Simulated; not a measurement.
# H on the O site in SrO: how the atoms around it move

H on the O site in SrO, a crystal with space group Fm3̄m: charge state +2, in a supercell of 54 atoms whose total spin moment was set to 1 μB. The atoms were relaxed with r²SCAN.

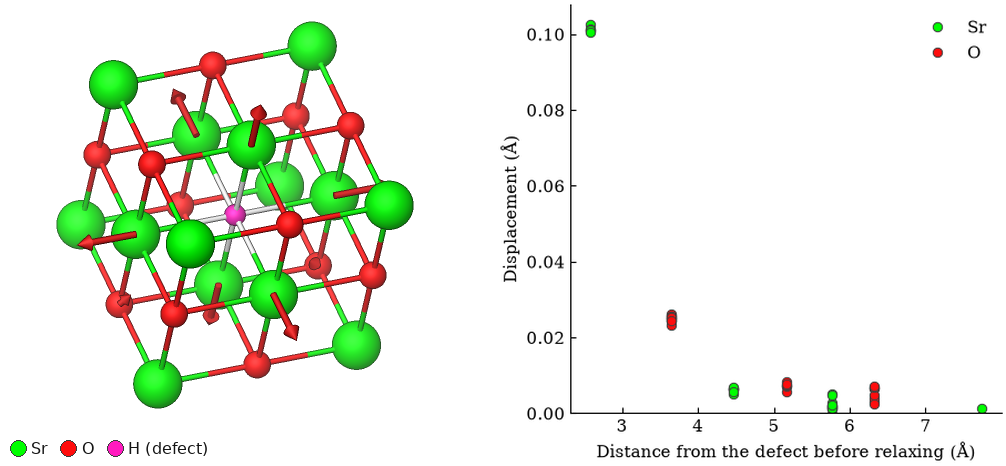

Left: the surroundings of the defect before relaxing, with arrows 15 times as long as the displacements. Right: how far each other atom moves.

The nearest neighbours of the H atom are six Sr. Their distance from it grows from 2.58 to 2.68 Å on average. The largest displacement of another atom is 0.10 Å; beyond 5.5 Å, half the shortest distance between a defect and its periodic image, no atom moves by more than 0.01 Å.

Measured cost: 6.1 min on 4 threads of Arm Neoverse V2, shared host (relaxation of atoms, r2SCAN, spin-polarised, Sr27HO26, 54 atoms, charge +2, k-mesh 1×1×1, cutoff 500 eV).
